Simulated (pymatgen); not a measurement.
# Two forms of BiBr₃ told apart by their powder lines

BiBr₃ is shown here in two structures: monoclinic C2/m with a = 7.249 Å, b = 12.528 Å, c = 6.849 Å and β = 110.7°, and monoclinic P2₁/c with a = 6.756 Å, b = 9.848 Å, c = 8.429 Å and β = 109.7°. Both X-ray powder patterns were calculated from the crystal structure from 1° to 13° for Mo Kα₁ radiation (0.7093 Å) (kinematic theory, neutral, spherical atoms, the atoms at rest). Lines under 0.5 % of the strongest are left out.

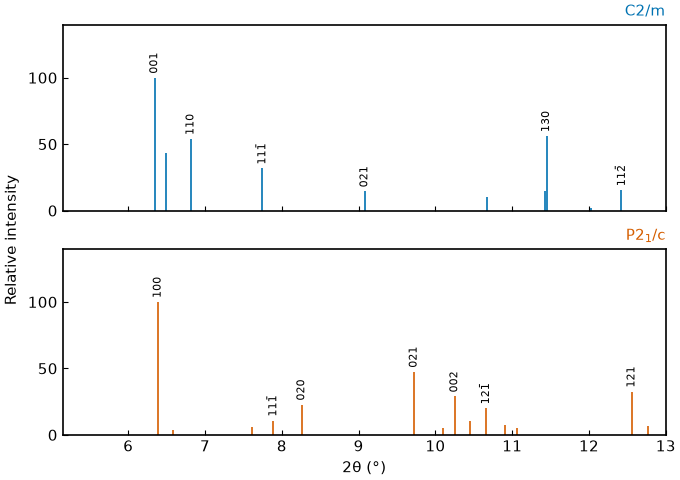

A line at 9.72° (48 %) points to P2₁/c: C2/m has none within 0.6° of it. The C2/m form takes 36.4 Å³ an atom, the P2₁/c form 33.0 Å³. The simulation doesn't tell which of the two is stable.

What the underlying runs cost (pymatgen, X-ray powder pattern, BiBr3): 2 runs, 1.4 s each, on 1 thread of Arm Neoverse V1, shared host.
